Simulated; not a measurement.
# K3Cd (Pm-3m): test of the smearing width in Python

How much does the smearing width move the energy of K3Cd (Pm-3m)? The task is a test of the smearing width, for K3Cd (Pm-3m).

Computed with the Python package of the program. Level of theory: DFT r2SCAN, plane waves, PAW.

## (1) Starting point

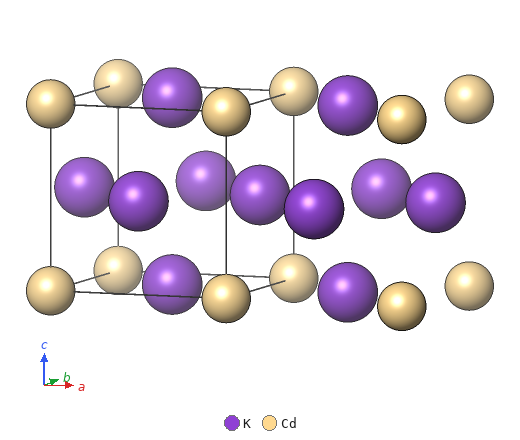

The structure that the script starts from, seen slightly off an axis (potassium purple, cadmium orange). 2×1×1 cells are drawn. Atoms on cell faces are repeated.

No structure file is read: the coordinates are typed or built in the script.

## (2) Script

k3cd_smear.py reads:

```python
'''Smearing width test for K3Cd.'''

import warnings

import dft as az
import matplotlib.pyplot as plt
from pymatgen.core import Lattice, Structure
from pymatgen.io.ase import AseAtomsAdaptor


def main() -> None:
    warnings.simplefilter('ignore', az.DeckWarning)

    pmg_structure = Structure(
        Lattice([(5.952904, 0.0, 0.0), (0.0, 5.952904, 0.0), (0.0, 0.0, 5.952904)]),
        ['K', 'K', 'K', 'Cd'],
        [
            (0.0, 0.5, 0.5),
            (0.5, 0.0, 0.5),
            (0.5, 0.5, 0.0),
            (0.0, 0.0, 0.0),
        ],
    )
    k3cd = az.Crystal.from_ase(AseAtomsAdaptor.get_atoms(pmg_structure))

    calc = k3cd.calculation().kpoints(4).functional('r2scan')

    rows = []
    for value in [0.3, 0.2, 0.1, 0.05]:
        r = calc.occupations('fermi_dirac', width=value).run().report
        rows.append((value, r['free_energy_ev'] / len(r['lattice']['sites']), r['n_iterations'], r['n_kpoints']))

    print('  width (eV)   F/atom (eV)    iterations      k-points')
    for row in rows:
        print(f'{str(row[0]):>12s}  {row[1]:12.5f}  {row[2]:12d}  {row[3]:12d}')

    # the last row is the reference
    for row in rows[:-1]:
        shift = 1000 * (row[1] - rows[-1][1])
        print(f'{row[0]}: {shift:+.2f} meV/atom' + ('  (within 2 meV)' if abs(shift) < 2 else ''))
    plt.figure(figsize=(4.5, 3))
    plt.plot([str(row[0]) for row in rows], [1000 * (row[1] - rows[-1][1]) for row in rows], 'o-')
    plt.xlabel('width (eV)')
    plt.ylabel('F - F(last) (meV/atom)')
    plt.tight_layout()
    plt.savefig('smear.png', dpi=100)


if __name__ == '__main__':
    main()
```

## (3) The input behind the calls

The engine receives this input (first run):

```yaml
crystal:
  lattice:
    - [5.952904, 0.0, 0.0]
    - [0.0, 5.952904, 0.0]
    - [0.0, 0.0, 5.952904]
  atoms:
    - { symbol: K, position: [0.0, 0.5, 0.5] }
    - { symbol: K, position: [0.5, 0.0, 0.5] }
    - { symbol: K, position: [0.5, 0.5, 0.0] }
    - { symbol: Cd, position: [0.0, 0.0, 0.0] }
kpoints:
  mp_grid:
    grid: [4, 4, 4]
hamiltonian:
  xc: r2scan
scf:
  occupations:
    method: fermi_dirac
    width: 0.3
```

## (4) Launch

On the command line:

```console
$ python k3cd_smear.py
```

The log of the run:

```text
  width (eV)   F/atom (eV)    iterations      k-points
         0.3   -3223.92954             8            10
         0.2   -3223.87248             8            10
         0.1   -3223.83347             9            10
        0.05   -3223.81999             8            10
0.3: -109.55 meV/atom
0.2: -52.50 meV/atom
0.1: -13.48 meV/atom
```

Wall time 31 s (1 thread of Arm Neoverse V1, shared host); peak memory 0.85 GiB.

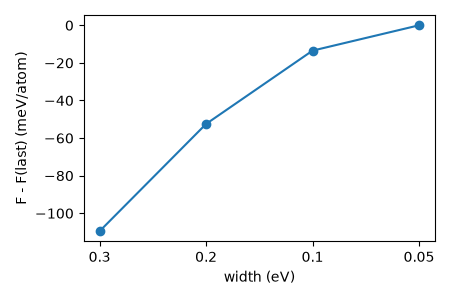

smear.png, as the script drew it.

## (5) What changed from run to run

The engine's inputs for the other runs:

Run 2, against run 1:

```diff
@@ -19 +19 @@
-    width: 0.3
+    width: 0.2
```

Run 3, against run 1:

```diff
@@ -19 +19 @@
-    width: 0.3
+    width: 0.1
```

Run 4, against run 1:

```diff
@@ -19 +19 @@
-    width: 0.3
+    width: 0.05
```

Lines on the test bed's own set-up are left out of the output.

## (6) What each run gave

One row for each of the 4 runs:

```csv
run,width (eV),energy from run 4 (meV/atom),the same at zero width (meV/atom),SCF cycles,CPU time (s)
1,0.3,-109.55,-15.22,8,7.8
2,0.2,-52.50,-10.41,8,7
3,0.1,-13.48,-3.43,9,7.4
4,0.05,0.00,0.00,8,7
```

Energies are free energies F = E - TS of the smeared occupations. 

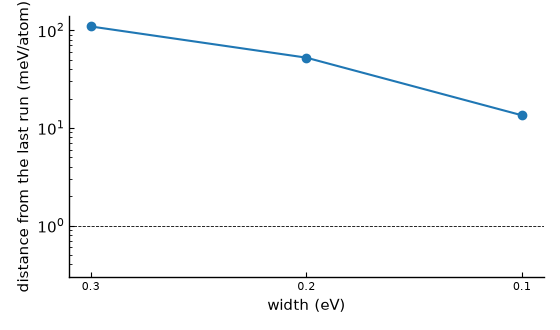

How far each run lies from the last one; the dashed line marks 1 meV/atom.

## (7) What came out

| quantity | value |
| --- | --- |
| runs compared | 4 |
| last run but one, from the last | -13.48 meV/atom |
| within 5 meV/atom of the last run from | no earlier run |

**Reading.** Going from 0.05 to 0.3 eV changes F by -109.5 meV an atom. With this scheme F falls roughly as the square of the width; the report's estimate for zero width (energy_sigma0_ev) moves by only -15.2 meV. The mesh is modest for a metal, so energies can be off by several to tens of meV an atom and pressures by half a GPa or more; differences at equal mesh fare better. A Fermi-Dirac width this large means warm electrons, whose thermal share enters the free energy. The narrowest width needs the finest mesh, so the last row is no converged reference. This cell is a computed structure, which may not be the phase found in nature.
